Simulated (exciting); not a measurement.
Consider MgSe, space group Fm-3m.

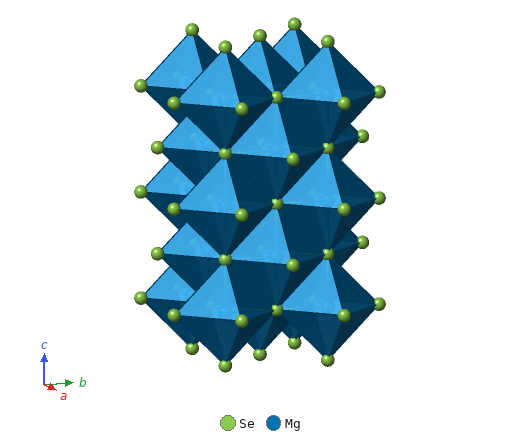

The structure (selenium green, magnesium blue). 1×1×2 conventional cells are drawn. Some periodic images of atoms are drawn too.

```xyz
2
Lattice="0.0000 2.7255 2.7255 2.7255 0.0000 2.7255 2.7255 2.7255 0.0000" Properties=species:S:1:pos:R:3 pbc="T T T"
Se    2.7255    2.7255    2.7255
Mg    0.0000    0.0000    0.0000
```

Absorber: atom 1, with 6 Mg at 2.73 Å (octahedral, site symmetry m-3m). Method: exciting, all-electron LAPW+lo, PBE, exchange and screened direct term (singlet BSE), 5×5×5 shifted k points, 17 conduction bands, |G+q| up to 3 bohr⁻¹, full RPA screening with nempty = 38, Lorentzian half width 1.17 eV.

The database entry behind the starting cell differs from later determinations by our own check (0.1 to 0.3 % short, probably kX units), so it need not match the best structure at ambient conditions.

Q: Predict the Se K near-edge structure at this level.

Bound core exciton? Undecided on this mesh: the first bright state (over 5 % of the brightest) lies at 0.32 eV from the Kohn–Sham onset and at 0.18 eV from the lowest bare transition of its own mesh; weaker or dark states reach down to -0.22 eV. Maxima (height): 4.7 eV (1.00) and 15.6 eV (0.51).

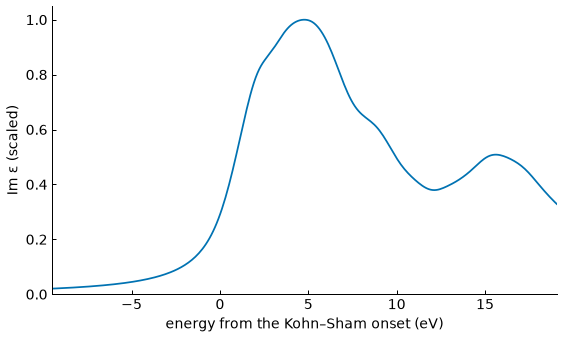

Energy from the Kohn–Sham onset, core level to the lowest empty state found on the meshes used; Im ε in relative units.

A mesh of 125 points doesn't converge binding energies. Exchange and the short-range direct term aren't converged in the kernel cutoff. The zero comes from the unshifted 4×4×4 ground-state mesh; it is exact only where the band minimum lies on that mesh. The Kohn–Sham onset, 12496 eV, is no photon energy (tabulated edge of the element: 12658 eV): the scale needs a rigid shift. No quasiparticle correction widens the gap or stretches the bands. Vibrations and energy-dependent lifetimes are left out. The structure is a published determination, not relaxed.

Measured cost of this study's runs, whether or not they are used above (exciting, PBE, LAPW, MgSe, 2 atoms), all on 4 MPI ranks of Arm Neoverse V2, shared host:

| run | k-mesh | empty bands | runs | wall time |
| --- | --- | --- | --- | --- |
| SCF | 4×4×4 | – | 2 | 15 to 18 s each |
| core-level BSE | 5×5×5 | 17 | 1 | 11 min |

Each time is that of one step. Some steps read the files of earlier runs, which need not all be listed here.

[Banner, clock and machine lines of the logs are left out without a mark of their own.]

[Logs are printed without paths, hosts, clocks, repeated set-up lines and the standing remarks that a program may print on its own settings, such as how far it seeks lower states.]

[Hosts, paths, dates, database ids (printed as entryN), source tags and the programs' standing remarks are cut or masked in the printed files.]
